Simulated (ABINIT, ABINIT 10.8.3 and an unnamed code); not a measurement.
## Do two plane-wave codes agree on Ge2Sb2Te5 (P-3m1)?

Wanted: a cross-check of GW on Ge2Sb2Te5 (P-3m1) between programs and kinds of potentials.

Calculated with ABINIT 10.8.3 and the unnamed code; PBE and many-body steps on it, plane waves.

## Step 1: Set-up

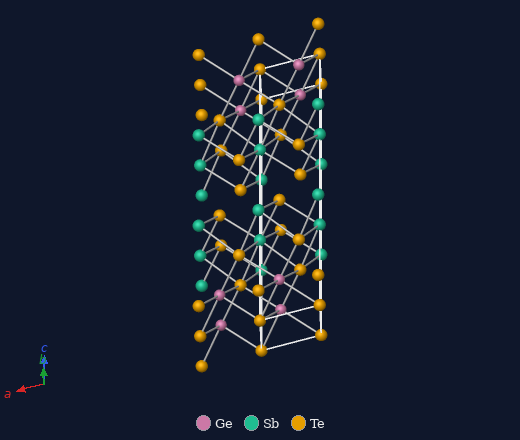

The cell as given, from a free direction (germanium pink, antimony teal, tellurium orange). 2×2×1 cells are drawn. Bonds to atoms that aren't drawn are left out. Some periodic images of atoms are drawn too.

The cell and positions are those that the Materials Project relaxed with its own functionals (PBE, PBE+U or r2SCAN), kept fixed. Spin-orbit coupling is left out unless a step names it.

## Step 2: Empty states on the mesh, 3×3×1 mesh, 333 bands

This step: ABINIT 10.8.3; DFT, PBE, plane waves, norm-conserving pseudopotentials.

The sums over transitions need many empty states on a uniform mesh; this step solves for them.

run.abi reads:

```
acell 3*1.0 Angstrom
rprim 
  4.294064424821 -0.000000000005 0.000000000000
  -2.147032212406 3.718768877384 0.000000000000
  0.000000000000 0.000000000000 17.101346000000
ntypat 3
znucl 32 51 52
natom 9
typat 1 1 2 2 3 3 3 3 3
xred 
  0.333333333333 0.666666666667 0.897105000000
  0.666666666667 0.333333333333 0.102895000000
  0.000000000000 0.000000000000 0.679932000000
  0.000000000000 0.000000000000 0.320068000000
  0.000000000000 0.000000000000 0.000000000000
  0.666666666667 0.333333333333 0.798458000000
  0.333333333333 0.666666666667 0.201542000000
  0.333333333333 0.666666666667 0.580108000000
  0.666666666667 0.333333333333 0.419892000000
pp_dirpath "pseudos"
pseudos "Ge.upf, Sb.upf, Te.upf"
ecut 56
ngkpt 3 3 1
nshiftk 1
shiftk 0 0 0
kptopt 1
chksymbreak 0
iscf -2
irdden 1
istwfk *1
nband 333
nbdbuf 30
tolwfr 1e-09
nstep 60
prtvol 0
indata_prefix "in"
outdata_prefix "out"
tmpdata_prefix "tmp"
```

The run is started by

```console
OMP_NUM_THREADS=1 mpirun -n 3 abinit run.abi > log
```

Numbers of over 12 decimals in the logs are rounded to 6 here.

What it wrote:

```text
.Version 10.8.3 of ABINIT. v10.8.2 released Aug 2026.

 Symmetries : space group P-3 m 1 (#164); Bravais hP (primitive hexag.)
[... echo of the input left out ...]
== DATASET  1 ==================================================================
-   mpi_nproc: 3, omp_nthreads: 1 (-1 if OMP is not activated)

--- !DatasetInfo
iteration_state: {dtset: 1, }
dimensions: {natom: 9, nkpt: 3, mband: 333, nsppol: 1, nspinor: 1, nspden: 1, mpw: 37003, }
cutoff_energies: {ecut:  56.0, pawecutdg:  -1.0, }
[...]
1.67154    1.68139    1.69265    1.69265    1.69589    1.69947    1.70250    1.70250
   1.71146    1.71146    1.72878    1.72878    1.73253    1.74103    1.74222    1.74610
   1.74610    1.75665    1.75683    1.76353    1.77851
 prteigrs : prtvol=0 or 1, do not print more k-points.

== END DATASET(S) ==============================================================
================================================================================

 -outvars: echo values of variables after computation  --------
            nband         333
             nkpt           3
          spgroup         164
 [... the other variables as echoed above ...]

 Calculation completed.
```

This step gave:

* gap: 0.2751 eV
* k of the valence top: 0, 0, 0
* k of the conduction bottom: 0, 0, 0
* least direct gap: 0.2751 eV
* k points computed: 3
* lowest point of the top converged band, above the valence top: 37.28 eV

On this mesh the gap is 0.275 eV.

The density comes from a self-consistent run that is not shown.

## Step 3: Screening, 3×3×1 mesh, 186 bands, screening to 114.3 eV

The RPA dielectric matrix is built and inverted for each q.

This step: RPA screening on PBE, plane waves, norm-conserving pseudopotentials.

run.abi, as its differences from that of step 2:

```diff
@@ -27,10 +27,11 @@
 chksymbreak 0
-iscf -2
-irdden 1
 istwfk *1
-nband 333
-nbdbuf 30
-tolwfr 1e-09
-nstep 60
-prtvol 0
+occopt 1
+irdwfk 1
+optdriver 3
+nband 186
+ecuteps 4.2
+inclvkb 2
+awtr 1
+symchi 1
 indata_prefix "in"
```

The run is started by

```console
OMP_NUM_THREADS=1 mpirun -n 4 abinit run.abi > log
```

What it wrote:

```text
.Version 10.8.3 of ABINIT. v10.8.2 released Aug 2026.

 Symmetries : space group P-3 m 1 (#164); Bravais hP (primitive hexag.)
[... echo of the input left out ...]
== DATASET  1 ==================================================================
-   mpi_nproc: 4, omp_nthreads: 1 (-1 if OMP is not activated)

--- !DatasetInfo
iteration_state: {dtset: 1, }
dimensions: {natom: 9, nkpt: 3, mband: 186, nsppol: 1, nspinor: 1, nspden: 1, mpw: 37003, }
cutoff_energies: {ecut:  56.0, pawecutdg:  -1.0, }
electrons: {nelect:   2.10000000E+02, charge:   0.00000000E+00, occopt:   1.00000000E+00, tsmear:   1.00000000E-02, }

 SCREENING: Calculation of the susceptibility and dielectric matrices

 Based on a program developped by R.W. Godby, V. Olevano, G. Onida, and L. Reining.
 Incorporated in ABINIT by V. Olevano, G.-M. Rignanese, and M. Torrent.
.Using double precision arithmetic ; gwpc =  8

[... cell and pseudopotentials left out ...]
--------------------------------------------------------------------------------

 ==== K-mesh for the wavefunctions ====
 Number of points in the irreducible wedge :     3
[... list of points left out ...]
 Together with 12 symmetry operations and time-reversal symmetry
 yields     9 points in the full Brillouin Zone.

 ==== Q-mesh for the screening function ====
 Number of points in the irreducible wedge :     3
[... list of points left out ...]
 Together with 12 symmetry operations and time-reversal symmetry
 yields     9 points in the full Brillouin Zone.

 setmesh: FFT mesh size selected  =    32x   32x  144
          total number of points  =       147456

 vcoul_init : cutoff-mode = AUXILIARY_FUNCTION
 q-points for optical limit:   1
     1)      0.000010    0.000020    0.000030

- screening: taking advantage of time-reversal symmetry
- Maximum band index for partially occupied states nbvw = 105
- Remaining bands to be divided among processors   nbcw = 81
- Number of bands treated by each node ~20

 Number of electrons calculated from density =  210.0000; Expected =  210.0000
 average of density, n =  0.113953
 r_s =    1.2796
 omega_plasma =   32.5625 [eV]

 calculating chi0 at frequencies [eV] :
  1    0.000000E+00    0.000000E+00
  2    0.000000E+00    3.256251E+01

--------------------------------------------------------------------------------
  q-point number  1        q = ( 0.000000, 0.000000, 0.000000) [r.l.u.]
--------------------------------------------------------------------------------
[... chi0 elements left out ...]
 For q-point:  0.000010 0.000020 0.000030
  dielectric constant = 567.9558
  dielectric constant without local fields = 624.5996

  Average fulfillment of the sum rule on Im[epsilon] for q-point    1 :     25.41  [%]
[... wings left out ...]
  q-point number  2        q = ( 0.333333, 0.000000, 0.000000) [r.l.u.]
--------------------------------------------------------------------------------
[... chi0 elements left out ...]
  Average fulfillment of the sum rule on Im[epsilon] for q-point    2 :     23.27  [%]

 [... 1 further q-points ...]
```

Numbers from this step:

| Property | Result |
| --- | --- |
| ε∞ with local fields, on this mesh, along the program's q direction | 568.0 |
| the same without local fields | 624.6 |
| plasma frequency | 32.56 eV |
| plane waves in the screening matrix | 761 |

Local fields lower ε∞ by 9 %. The value itself is an artefact of the mesh, where one narrow direct gap carries too much weight.

## Step 4: ABINIT, norm-conserving, Godby-Needs plasmon pole

The self-energy is evaluated for the states that the input lists, and the levels follow from it, in one-shot runs by the linearised quasiparticle equation.

This step: G0W0 on PBE, plane waves, norm-conserving pseudopotentials.

run.abi, as its differences from that of step 3:

```diff
@@ -30,8 +30,15 @@
 irdwfk 1
-optdriver 3
+optdriver 4
 nband 186
+gwcalctyp 0
+ecutsigx 56
+symsigma 1
+nkptgw 1
+kptgw 
+  0.0000000000 0.0000000000 0.0000000000
+bdgw 
+  104 107
 ecuteps 4.2
-inclvkb 2
-awtr 1
-symchi 1
+irdscr 1
+ppmodel 1
 indata_prefix "in"
```

What it wrote:

```text
.Version 10.8.3 of ABINIT. v10.8.2 released Aug 2026.

 Symmetries : space group P-3 m 1 (#164); Bravais hP (primitive hexag.)
[... echo of the input left out ...]
== DATASET  1 ==================================================================
-   mpi_nproc: 4, omp_nthreads: 1 (-1 if OMP is not activated)

--- !DatasetInfo
iteration_state: {dtset: 1, }
dimensions: {natom: 9, nkpt: 3, mband: 186, nsppol: 1, nspinor: 1, nspden: 1, mpw: 37003, }
cutoff_energies: {ecut:  56.0, pawecutdg:  -1.0, }
electrons: {nelect:   2.10000000E+02, charge:   0.00000000E+00, occopt:   1.00000000E+00, tsmear:   1.00000000E-02, }

 SIGMA: Calculation of the GW corrections

 Based on a program developped by R.W. Godby, V. Olevano, G. Onida, and L. Reining.
 Incorporated in ABINIT by V. Olevano, G.-M. Rignanese, and M. Torrent.
.Using double precision arithmetic ; gwpc =  8

[... cell and pseudopotentials left out ...]
--------------------------------------------------------------------------------

 ==== K-mesh for the wavefunctions ====
 Number of points in the irreducible wedge :     3
[... list of points left out ...]
 Together with 12 symmetry operations and time-reversal symmetry
 yields     9 points in the full Brillouin Zone.

 ==== Q-mesh for screening function ====
 Number of points in the irreducible wedge :     3
[... list of points left out ...]
 Together with 12 symmetry operations and time-reversal symmetry
 yields     9 points in the full Brillouin Zone.

 vcoul_init : cutoff-mode = AUXILIARY_FUNCTION
 q-points for optical limit:   1
     1)      0.000010    0.000020    0.000030
 setmesh: FFT mesh size selected  =    48x   48x  225
          total number of points  =       518400

 Number of electrons calculated from density =  210.0000; Expected =  210.0000
 average of density, n =  0.113953
 r_s =    1.2796
 omega_plasma =   32.5625 [eV]

 === KS Band Gaps ===
  >>>> For spin  1
   Minimum direct gap =   0.2753 [eV], located at k-point      :   0.0000  0.0000  0.0000
   Fundamental gap    =   0.2753 [eV], Top of valence bands at :   0.0000  0.0000  0.0000
                                       Bottom of conduction at :   0.0000  0.0000  0.0000
 SIGMA fundamental parameters:
 PLASMON POLE MODEL  1
 number of plane-waves for SigmaX                37003
 number of plane-waves for SigmaC and W            761
 number of plane-waves for wavefunctions         37003
 number of bands                                   186
 number of independent spin polarizations            1
 number of spinorial components                      1
 number of k-points in IBZ                           3
 number of q-points in IBZ                           3
 number of symmetry operations                      12
 number of k-points in BZ                            9
 number of q-points in BZ                            9
 number of frequencies for dSigma/dE                 9
 frequency step for dSigma/dE [eV]                0.25
 number of omega for Sigma on real axis              0
 max omega for Sigma on real axis  [eV]           0.00
 zcut for avoiding poles [eV]                     0.10

 EPSILON^-1 parameters (SCR file):
 dimension of the eps^-1 matrix on file            761
 dimension of the eps^-1 matrix used               761
 number of plane-waves for wavefunctions         37003
 number of bands                                   186
 number of q-points in IBZ                           3
 number of frequencies                               2
 number of real frequencies                          1
 number of imag frequencies                          1

 matrix elements of self-energy operator (all in [eV])

 Perturbative Calculation

--- !SelfEnergy_ee
iteration_state: {dtset: 1, }
kpoint     : [   0.000,    0.000,    0.000, ]
spin       : 1
KS_gap     :    0.275
QP_gap     :    0.258
Delta_QP_KS:   -0.017
data: !SigmaeeData |
     Band     E0 <VxcDFT>   SigX SigC(E0)      Z dSigC/dE  Sig(E)    E-E0       E
      104   6.395 -12.915 -13.829   1.570   0.780  -0.281 -12.403   0.512   6.907
      105   7.239 -13.099 -13.759   1.409   0.783  -0.277 -12.513   0.587   7.826
      106   7.515 -11.704  -8.550  -2.428   0.783  -0.277 -11.135   0.569   8.084
      107   7.515 -11.704  -8.550  -2.428   0.783  -0.277 -11.135   0.569   8.084

== END DATASET(S) ==============================================================
================================================================================

 -outvars: echo values of variables after computation  --------
           etotal      0.0000000000E+00
            nband         186
             nkpt           3
          spgroup         164
 [... the other variables as echoed above ...]

 Calculation completed.
```

This step gave:

| Quantity | Value |
| --- | --- |
| G0W0 gap on the points computed | 0.258 eV |
| starting gap on the mesh | 0.2751 eV |
| k of the valence top | 0, 0, 0 |
| k of the conduction bottom | 0, 0, 0 |
| Z at the valence top | 0.783 |
| Z at the conduction bottom | 0.783 |
| least direct G0W0 gap on the computed points | 0.258 eV |

The gap on the mesh goes from 0.28 eV to 0.26 eV, a correction of −0.02 eV.

## Step 5: unnamed code, norm-conserving, Godby-Needs plasmon pole

This step: unnamed code; G0W0 on PBE, plane waves, norm-conserving pseudopotentials.

Now the one-shot GW correction: screening in the RPA, then the self-energy of the levels asked for.

input.yaml reads:

```yaml
crystal:
  lattice:
    - [4.2940644248, 0.0, 0.0]
    - [-2.1470322124, 3.7187688774, 0.0]
    - [0.0, 0.0, 17.101346]
  atoms:
    - { symbol: Ge, position: [0.3333333333, 0.6666666667, 0.897105] }
    - { symbol: Ge, position: [0.6666666667, 0.3333333333, 0.102895] }
    - { symbol: Sb, position: [0.0, 0.0, 0.679932] }
    - { symbol: Sb, position: [0.0, 0.0, 0.320068] }
    - { symbol: Te, position: [0.0, 0.0, 0.0] }
    - { symbol: Te, position: [0.6666666667, 0.3333333333, 0.798458] }
    - { symbol: Te, position: [0.3333333333, 0.6666666667, 0.201542] }
    - { symbol: Te, position: [0.3333333333, 0.6666666667, 0.580108] }
    - { symbol: Te, position: [0.6666666667, 0.3333333333, 0.419892] }
kpoints:
  mp_grid: { grid: [3, 3, 1] }
hamiltonian:
  xc: pbe
  pseudopotentials: { kind: nc, accuracy: stringent }
scf:
  occupations: { method: fixed }
gw:
  n_empty_bands: 81
  ecut_chi: 114.29
  qp_bands: [v2, c2]
  qp_kpoints: [[0.0, 0.0, 0.0]]
  screening: { model: godby_needs }
  pair_densities: pseudo
  plasmon_pole_fit_frequency: 32.5625
basis:
  ecutwfc: 1523.84
```

The run is started by

```console
dft run input.yaml --threads 4 --pin off --max-ram 14745MiB --backend cpu --events-out ev --progress --plain --runs-dir out
```

What it wrote:

```text
Warning: basis.ecutwfc = 1523.84 eV is below the records' recommended 1687.105947 eV, and the density's cutoff is lower with it unless basis.ecutrho_ratio is high enough to keep the records' density cutoff: compare with a run at a higher cutoff
Engine: dft, aarch64-unknown-linux-gnu
Pseudopotentials: kind: nc
Pseudopotential: Ge, nc, valence charge 22, recommended cutoff 1687.105947 eV (normal), Ge.nc.paw (PseudoDojo's, or run here from an input of PseudoDojo's; its table is named by hamiltonian.pseudopotentials.accuracy)
Pseudopotential: Sb, nc, valence charge 23, recommended cutoff 1360.569312 eV (normal), Sb.nc.paw (PseudoDojo's, or run here from an input of PseudoDojo's; its table is named by hamiltonian.pseudopotentials.accuracy)
Pseudopotential: Te, nc, valence charge 24, recommended cutoff 1450 eV (normal), Te.nc.paw (PseudoDojo's, or run here from an input of PseudoDojo's; its table is named by hamiltonian.pseudopotentials.accuracy)
Functional definition: PBE
  parameter kappa = 0.804
  parameter beta = 0.066725
  exchange = pbe_x(kappa = kappa, mu = beta*pi^2/3)
  correlation = pbe_c(beta = beta)
Crystal: 9 atoms, lattice volume = 273.085 Å³
Basis set: ecut = 1523.84 eV, 37003 PW (Γ)
Bands: 126, of which v1, the nominal top of the filled ones, is band 105 counted from 1 (104 counted from 0)
Symmetry: 12 space group operations
Space group: P-3m1 (ITA 164), of the structure as read, at distance tolerance 6.5e-5 Å
k-points: 3 of 9
Non-local potential: Ge, projectors of the file, l = 0: 2, l = 1: 2, l = 2: 2
Non-local potential: Sb, projectors of the file, l = 0: 2, l = 1: 2, l = 2: 2
Non-local potential: Te, projectors of the file, l = 0: 2, l = 1: 2, l = 2: 2, l = 3: 2
Initial density: superposition of atomic densities (chi_scale 0.1, normalization cell, long waves kept (reshape's long-wave potential 0.44 eV rms))
Initial wavefunctions: pseudopotential atomic-orbital guess
Functional: x = pbe(κ = 0.804, μ = 0.219515), c = pbe(β = 0.066725)
SCF iter   1: F=—  HF=-67151.550982 eV  |F-HF|=—  |Δ(HF+E_count)|=         —  Δρ=1.88e-2  dr2=1.94e1  ethr=3.10e-3  ⟨swp⟩=5.7  Hψ=1103  notcnv=0  defer=56
preconditioner: auto → Resta (q_TF=auto, 2.611 Å⁻¹)  ε∞=3.7  [insulator: Δε(μ)=0.095 eV  Ē_g=9.507 eV  n_scr=80 (ndim 8)  ℏωp=15.6 eV  f_vac=0.046  ε∞_Penn≈3.7]
SCF iter   2: F=—  HF=-67154.077784 eV  |F-HF|=—  |Δ(HF+E_count)|=    2.53e0  Δρ=3.08e-2  dr2=9.36e1  ethr=3.10e-3  ⟨swp⟩=3.7  Hψ=473  notcnv=0  defer=57  recentre
SCF iter   3: F=—  HF=-67150.702608 eV  |F-HF|=—  |Δ(HF+E_count)|=    3.38e0  Δρ=1.06e-2  dr2=1.58e0  ethr=3.10e-3  ⟨swp⟩=3.0  Hψ=453  notcnv=0  defer=54
SCF iter   4: F=—  HF=-67150.614860 eV  |F-HF|=—  |Δ(HF+E_count)|=   8.77e-2  Δρ=4.81e-3  dr2=9.60e-2  ethr=7.53e-4  ⟨swp⟩=2.0  Hψ=547  notcnv=0  defer=56
SCF iter   5: F=—  HF=-67150.630577 eV  |F-HF|=—  |Δ(HF+E_count)|=   1.57e-2  Δρ=3.41e-3  dr2=1.29e-1  ethr=4.57e-5  ⟨swp⟩=3.0  Hψ=731  notcnv=0  defer=57
SCF iter   6: F=—  HF=-67150.611726 eV  |F-HF|=—  |Δ(HF+E_count)|=   1.89e-2  Δρ=1.23e-3  dr2=8.19e-3  ethr=4.57e-5  ⟨swp⟩=2.0  Hψ=470  notcnv=0  defer=57
SCF iter   7: F=—  HF=-67150.609982 eV  |F-HF|=—  |Δ(HF+E_count)|=   1.74e-3  Δρ=3.00e-4  dr2=3.56e-4  ethr=3.90e-6  ⟨swp⟩=3.0  Hψ=514  notcnv=0  defer=57
SCF iter   8: F=—  HF=-67150.610063 eV  |F-HF|=—  |Δ(HF+E_count)|=   8.11e-5  Δρ=1.18e-4  dr2=2.84e-4  ethr=1.69e-7  ⟨swp⟩=2.0  Hψ=627  notcnv=0  defer=57
SCF iter   9: F=—  HF=-67150.610069 eV  |F-HF|=—  |Δ(HF+E_count)|=   6.23e-6  Δρ=4.19e-5  dr2=8.20e-6  ethr=1.35e-7  ⟨swp⟩=2.0  Hψ=462  notcnv=0  defer=55
SCF iter  10: F=—  HF=-67150.610071 eV  |F-HF|=—  |Δ(HF+E_count)|=   2.06e-6  Δρ=1.60e-5  dr2=9.97e-7  ethr=3.90e-9  ⟨swp⟩=2.0  Hψ=687  notcnv=0  defer=49
SCF iter  11: F=—  HF=-67150.610071 eV  |F-HF|=—  |Δ(HF+E_count)|=   2.68e-7  Δρ=3.97e-6  dr2=1.40e-7  ethr=4.75e-10  ⟨swp⟩=2.3  Hψ=536  notcnv=0  defer=49
SCF iter  12: F=-67150.610071 eV  HF=-67150.610071 eV  |F-HF|=1.62e-9  |Δ(HF+E_count)|=   2.35e-8  Δρ=1.18e-6  dr2=5.08e-9  ethr=4.76e-11  ⟨swp⟩=14.7  Hψ=2041  notcnv=0
SCF 1 converged in 12 iterations: F = -67150.610071 eV  dr2 = 5.08e-9
NSCF: frozen V_eff on 3 k-points
G₀W₀ screening: q 1/3
[... further progress lines ...]
NSCF: frozen V_eff on 1 k-points
NSCF: frozen V_eff on 1 k-points
[...]
SCF converged after 12 iterations
Free energy (F): -67150.610071 eV
Harris-Foulkes:  -67150.610071 eV  (|F-HF|=1.62e-9)
Internal energy: -67150.610071 eV  (E = F + TS)
E sigma→0 (E₀):  -67150.610071 eV
Fermi energy:    10.871444 eV
--- Per-component energies (eV) ---
  E_band       = -9562.291305
  E_kinetic    = 24810.309555
  E_local      = -71037.816772  (includes V_loc(G=0)·N_el)
  E_nonlocal   = -6370.408024
  E_hartree    = 25092.890680
  E_xc         = -8301.441459
  E_vxc        = -7150.156176  (∫ρ·V_xc dr)
  E_ewald      = -31344.144051
  E_smearing   = -0.000000  (= −TS)
  E_closure    = 0.000000  (closes the sum)
  Σ components = -67150.610071   (vs F -67150.610071, Δ=0.00e0)
--- Band table (eV) ---
  k-point 0: bands = [... 101 lower, 9.5969, 9.7369, 10.0269, 10.8714, 11.1468, 11.1468, 11.1952, 11.7963, ... 17 higher]
  k-point 1: bands = [... 101 lower, 9.0031, 9.5080, 9.6963, 10.0863, 11.7235, 11.8041, 12.2032, 12.3719, ... 17 higher]
  k-point 2: bands = [... 101 lower, 8.5403, 10.0895, 10.0895, 10.1983, 11.5726, 11.5726, 11.8178, 13.5500, ... 17 higher]
--- G₀W₀: ω_p = 32.5625 eV, 9 q-points, 81 empty bands' worth ---
  eigenvalues of the whole cell's RPA ε∞ on this k-mesh (on a slab, of 1 + 4πα/V) = 77.2150, 597.7862, 597.7862; static W/v taken at q = 0 is -0.000452
  GN-PPA: 1755932/5187793 pairs with Re ω̃² < 0 across q-mesh
  bands read: the sum over 186 bands ends inside a degenerate multiplet in 1 slot, whose members it reads at an even weight; the widest, k=0: bands 186 to 187 (counted from 1) at 1/2 each
    ik  band        ε_KS         Σx   Σc(E_QP)       V_xc       Z   E_QP_lin       E_QP  E_QP is
     0   104     10.0269   -13.7999     1.4136   -12.9154  0.7808    10.5546    10.5559  root
     0   105     10.8714   -13.7289     1.2387   -13.0992  0.7833    11.4790    11.4805  root
     0   106     11.1468    -8.5534    -2.5741   -11.7042  0.7829    11.7253    11.7234  root
     0   107     11.1468    -8.5534    -2.5741   -11.7042  0.7829    11.7253    11.7234  root
```

Wall time 61 s (4 threads); peak memory 3.2 GiB; 3.9 min of CPU time.

Numbers from this step:

```
G0W0 gap on the points computed : 0.2428 eV
starting gap on the mesh        : 0.2753 eV
Z at the valence top            : 0.7833
Z at the conduction bottom      : 0.7829
k of the valence top            : 0, 0, 0
k of the conduction bottom      : 0, 0, 0
gap by the linearised equation  : 0.2463 eV
```

Against G0W0 in ABINIT (3×3×1 mesh, 186 bands, screening to 114.3 eV, Godby-Needs plasmon pole), the gap moves by −0.015 eV.

[end of part 1 of 2]

[Paths, hosts, dates, memory and timing lines, banners, echoed tables and standing remarks are left out of the program output.]

[Logs are printed without paths, hosts, clocks, repeated set-up lines and the standing remarks that a program may print on its own settings, such as how far it seeks lower states.]

[Runs of the session that timed out or met a known fault of the program may be left out.]

[Hosts, paths, dates, database ids (printed as entryN), source tags and the programs' standing remarks are cut or masked in the printed files.]

[G0W0 gaps are taken among the corrected bands and points alone; a level outside them can change the order at an edge.]

[Where the unnamed code stands beside ABINIT at settings called matched, ABINIT's density can come from a denser mesh and the files from another edition; pairs whose starting gaps differed by over 0.03 eV were left out, so agreement reads better than it is.]
